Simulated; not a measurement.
**Single-point calculation of Al2Cu**

- system: Al2Cu (Fm-3m, 3 atoms in the cell)
- method: DFT LDA, scalar-relativistic, plane waves, PAW, no spin polarisation

The structure derives from a Materials Project entry. It belongs to a series of runs on one base structure; here: volume × 1.02, shape and atoms relaxed. Figures and captions count atoms from 1; the log counts them from 0 in places.

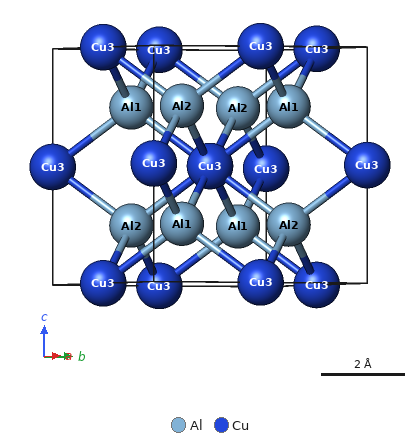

**Figure 1.** The input geometry (ball-and-stick view of the cell 4 times as large as that of the calculation, set on its symmetry axes, seen at an oblique angle; atoms are numbered from 1 in the order of the input).

**Input**
```yaml
crystal:
  lattice:
    - [-2.0183698733, 2.0183698733, 2.8544076733]
    - [2.0183698733, -2.0183698733, 2.8544076733]
    - [2.0183698733, 2.0183698733, -2.8544076733]
  atoms:
    - { symbol: Al, position: [0.75, 0.25, 0.5] }
    - { symbol: Al, position: [0.25, 0.75, 0.5] }
    - { symbol: Cu, position: [0.5, 0.5, 0.0] }
basis:
  ecutwfc: 420
kpoints:
  mp_grid: { grid: [14, 14, 14] }
hamiltonian:
  xc: lda
scf:
  occupations: { method: fermi_dirac, width: 0.15 }
output:
  forces: true
  stress: true
  eigenvalues: true
  write_density: true
  write_potential: true
  elf: true
  volumetric_format: npy
```

Launch command:
```bash
dft run input.yaml --threads 1 --pin off --max-ram 3072MiB --backend cpu --events-out ev --progress --plain --runs-dir out
```

**The program's output**
```
Warning: crystal.lattice, of which some number shows no typed digit to judge by, misses the space group found at crystal.symmetry.tolerance 1.0e-5 by more than rounding, which is why this is a warning: the operation that it misses by the most changes a squared length by the fraction 1.14e-6, and from 1e-6 on that is taken for a strain and not for rounding. The run uses the lattice that is a stretch of the typed one, with no rotation, onto the one that keeps every operation to a double's rounding (on a very oblique basis the stretch itself rounds by more); the deck's lattice vector that moved farthest moved by 1.21e-6 Å. To run the lattice as typed, set crystal.symmetry.tolerance under 1.13e-6, the least fraction by which an operation that the lattice misses changes a squared length (the same key also sets how far an atom may lie from its image, so lowering it can lose operations that the atoms keep only within it), or set crystal.symmetry.detect: false (a key that needs symmetry detection or time reversal refuses this as the deck is read). crystal.lattice made exact, in Å and degrees: [[-2.0183702562205212, 2.0183702562205212, 2.8544065902375197], [2.0183702562205212, -2.0183702562205212, 2.8544065902375197], [2.0183702562205212, 2.0183702562205212, -2.8544065902375197]]. Pasted over the deck's crystal.lattice, beside positions in fractional coordinates, it runs the same cell (given as lengths and angles, that cell in the form's own orientation, a rigid turn of the misfit's size from the one run here, for which a checkpoint.post_process_only pass over this run's state can be refused: where this run relaxes nothing, give such a pass this deck's own crystal.lattice, as typed; behind a relaxation, as crystal.lattice, the state's own cell, identity.cell in its checkpoint.json), and a matrix so pasted ends this notice, except on a very skew basis of the lattice, where the rounding of the pasted numbers themselves can read as a misfit: the cell is then moved again, and that move is told again. The lattice as run is in this notice's lattice.as_run_ang field (Run.prep()["deck_notices"] in Python, the deck_notice line of an events file, deck_notices of dft run --dry-run=json, or deck_notices in record.json in the deck's checkpoint.write directory).
Engine: dft, aarch64-unknown-linux-gnu
Pseudopotentials: kind: paw
Pseudopotential: Al, paw, valence charge 3, recommended cutoff 420 eV (normal), Al.paw
Pseudopotential: Cu, paw, valence charge 19, recommended cutoff 420 eV (normal), Cu.paw
Functional definition: SPW92
  exchange = slater_x
  correlation = pw_c
Crystal: 3 atoms, lattice volume = 46.513 Å³
Basis set: ecut = 420 eV, 941 PW (Γ)
Bands: 17, of which v1, the nominal top of the filled ones, is band 13 counted from 1 (12 counted from 0)
Symmetry: 48 space group operations
Space group: Fm-3m (ITA 225), of the structure as read, at distance tolerance 3.6e-5 Å
k-points: 104 of 2744
Non-local potential: Al, projectors of the file, l = 0: 2, l = 1: 2, l = 2: 1
Non-local potential: Cu, projectors of the file, l = 0: 3, l = 1: 2, l = 2: 3, l = 3: 1
PAW form: soft (Blöchl's): semilocal exchange-correlation on the pseudo side does not see the compensation charge
PAW frozen core: Al, regenerated for the run's functional, and the local potential with it (the file was generated under x = pbe(κ = 0.804, μ = 0.2195149727645171), c = pbe(β = 0.06672455060314922))
PAW frozen core: Cu, regenerated for the run's functional, and the local potential with it (the file was generated under x = pbe(κ = 0.804, μ = 0.2195149727645171), c = pbe(β = 0.06672455060314922))
PAW one-centre angular grid: Al, 110 points (default); XC on 64 Gauss nodes
PAW one-centre angular grid: Cu, 590 points (default); XC on 64 Gauss nodes
Initial density: superposition of atomic densities (neutral atoms: chi_scale 0, normalization atom), corrected by the library's trained network
Initial wavefunctions: pseudopotential atomic-orbital guess
Functional: x = slater, c = lda
SCF iter   1: F=—  HF=-7582.147763 eV  |F-HF|=—  |Δ(HF+E_count)|=         —  Δρ=8.13e-3  dr2=1.28e-2  ethr=1.77e-3  ⟨swp⟩=5.1  Hψ=8820  notcnv=0
preconditioner: auto → Kerker (q_TF=auto, 2.460 Å⁻¹)  [metal: Δε(μ)=0.030 eV  Ē_g=8.530 eV  σ=0.150 eV  W_gap=0.05  n_scr=14 (ndim 8)  ℏωp=22.4 eV  f_vac=0.001  D(μ)=0.85/eV (n_scr^D=0)]
SCF iter   2: F=—  HF=-7582.144277 eV  |F-HF|=—  |Δ(HF+E_count)|=   3.49e-3  Δρ=2.52e-3  dr2=3.40e-3  ethr=5.12e-5  ⟨swp⟩=2.6  Hψ=3872  notcnv=0
SCF iter   3: F=—  HF=-7582.143830 eV  |F-HF|=—  |Δ(HF+E_count)|=   4.47e-4  Δρ=1.65e-3  dr2=1.09e-3  ethr=1.36e-5  ⟨swp⟩=1.0  Hψ=1768  notcnv=0
SCF iter   4: F=—  HF=-7582.143568 eV  |F-HF|=—  |Δ(HF+E_count)|=   2.63e-4  Δρ=2.14e-4  dr2=2.91e-5  ethr=4.37e-6  ⟨swp⟩=1.8  Hψ=2415  notcnv=0
SCF iter   5: F=—  HF=-7582.143557 eV  |F-HF|=—  |Δ(HF+E_count)|=   1.08e-5  Δρ=5.97e-5  dr2=1.81e-6  ethr=1.16e-7  ⟨swp⟩=2.3  Hψ=2612  notcnv=0
SCF iter   6: F=—  HF=-7582.143556 eV  |F-HF|=—  |Δ(HF+E_count)|=   5.05e-7  Δρ=1.22e-5  dr2=7.82e-8  ethr=4.00e-10  ⟨swp⟩=6.1  Hψ=10448  notcnv=0
SCF iter   7: F=-7582.143556 eV  HF=-7582.143556 eV  |F-HF|=9.75e-9  |Δ(HF+E_count)|=   2.03e-9  Δρ=7.95e-6  dr2=3.48e-8  ethr=3.13e-10  ⟨swp⟩=6.6  Hψ=8491  notcnv=0
SCF 1 converged in 7 iterations: F = -7582.143556 eV  dr2 = 3.48e-8
  greatest PAW one-centre occupation: 1.000 electrons in one spin orbital (limit 2), on the Cu atom at site 2 (counted from 0), in its partial waves of l = 0
SCF converged after 7 iterations
Free energy (F): -7582.143556 eV
Harris-Foulkes:  -7582.143556 eV  (|F-HF|=9.75e-9)
Internal energy: -7582.081136 eV  (E = F + TS)
E sigma→0 (E₀):  -7582.112346 eV
Entropy (-TS):   -0.062420 eV (-20.807 meV/atom)
Fermi energy:    9.331217 eV
--- Per-component energies (eV) ---
  E_band       = -491.156916
  E_kinetic    = 347.803050
  E_local      = -5874.811623  (includes V_loc(G=0)·N_el)
  E_nonlocal   = 407.574951
  E_hartree    = 2626.217712
  E_xc         = -169.648099
  E_vxc        = -176.630275  (∫ρ·V_xc dr)
  E_paw        = -2472.944911  (= ΣΔE_a)
  E_vpaw       = -447.515008  (= ΣTr[D̂ρ^β])
  E_aug_tail   = 0.000165  (compensation charges beyond the density's cutoff)
  E_ewald      = -2446.833475
  E_core_change = 0.561093  (= ΣΔE_core)
  E_smearing   = -0.062420  (= −TS)
  E_closure    = 0.000000  (closes the sum)
  Σ components = -7582.143556   (vs F -7582.143556, Δ=0.00e0)
--- Forces (eV/Å), atoms counted from 1 ---
  atom   1  Al    -0.00000000    -0.00000000     0.00000000
  atom   2  Al    -0.00000000     0.00000000    -0.00000000
  atom   3  Cu     0.00000000     0.00000000    -0.00000000
  max |Σ_I F_I| component: 2.78e-17 eV/Å
--- Stress (GPa, compression-positive) ---
       -2.097953       0.000000      -0.000000
        0.000000      -2.097953      -0.000000
        0.000000       0.000000      -2.097953
  P = ⅓ Tr σ = -2.0980 GPa (-20.980 kbar)
--- Band table (eV; the first three rows and the last of 104) ---
  k-point 0: bands = ["-103.7886", "-61.5810", "-61.5810", "-61.5810", "-1.0321", "4.6386", "4.6386", "4.6386", "5.2249", "5.2249", "12.2169", "12.2169", "12.2169", "12.3351", "12.3351", "12.3351", "13.6176"]
  k-point 1: bands = ["-103.7886", "-61.5810", "-61.5810", "-61.5810", "-0.9394", "4.6103", "4.6532", "4.6532", "5.2082", "5.2331", "11.1070", "11.1070", "11.8441", "11.8571", "13.5718", "13.5718", "14.2680"]
  k-point 2: bands = ["-103.7886", "-61.5811", "-61.5810", "-61.5810", "-0.6623", "4.5303", "4.6973", "4.6973", "5.1584", "5.2560", "10.0754", "10.0754", "10.8842", "11.1848", "13.3569", "14.9585", "14.9585"]
  k-point 103: bands = ["-103.7886", "-61.5811", "-61.5811", "-61.5811", "3.3230", "3.5648", "4.4283", "4.4500", "5.1262", "5.3691", "5.6167", "5.8581", "7.0265", "13.2339", "13.4221", "14.7958", "15.2446"]
```

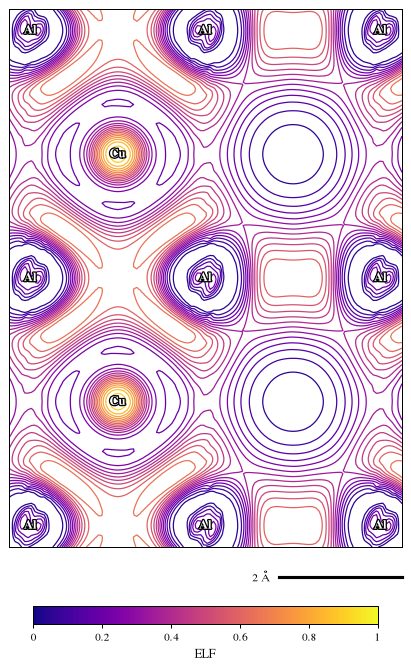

**Figure 2.** ELF on the (011) plane of the conventional cell. Atoms in the plane: Al and Cu. Al–Cu (2.47 Å): the ELF peaks at about 0.70 between the atoms. The strong features right at Cu lie inside the PAW spheres (semicore, d or f shells) and say nothing about bonding. The fields are those of the smooth PAW valence density.

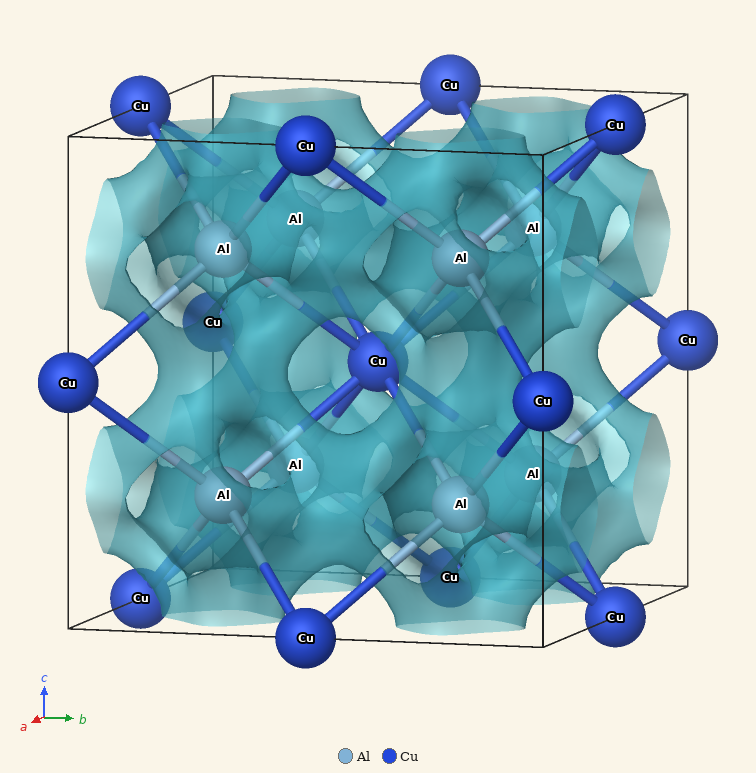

**Figure 3.** Isosurface of the electron localisation function at 0.5 (cyan), seen slightly off an axis. Core shells and regions of very low density are left out. Sticks mark near contacts. The outline is the cell set on symmetry axes. Values along the shortest contacts: Al–Cu (2.47 Å): the ELF peaks at about 0.70 between the atoms.

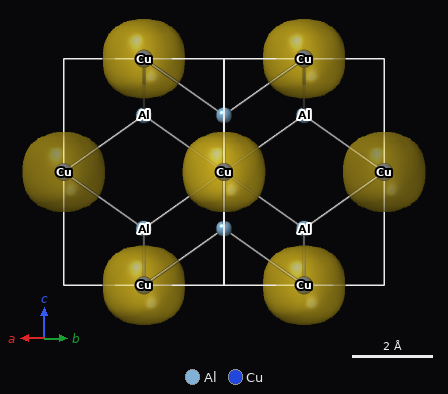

**Figure 4.** Isosurface of the valence electron density at 0.4 e/Å³ (yellow), seen along [110]. Sticks mark near contacts. The outline is the cell set on symmetry axes. At this value the density breaks into separate islands; it holds about 70 % of the electrons treated as valence (semicore included). It is pinched off along the Al–Cu (2.47 Å) contacts. On the grid the lowest density along these lines, outside the cores, is 0.28 e/Å³ (Al–Cu, 2.47 Å).

**Key numbers**

| quantity | value |
| --- | --- |
| outcome | converged |
| space group (tolerance 0.01 Å) | Fm-3m (225) |
| electrons treated | 25 |
| free energy | −7582.1436 eV |
| Fermi energy | 9.331 eV |
| gap on the k-point mesh | none (metallic) |
| pressure | −2.10 GPa |
| largest force (length of the vector) | under 0.001 eV/Å |
| hardware | 1 thread of Arm Neoverse V1, 24 GiB of memory available, shared host |
| wall time | 6.3 s |
| peak memory | 0.35 GiB |

**Remarks**

Results for this metal are sensitive to the k-point mesh. The program warns: the structure was made exactly symmetric.
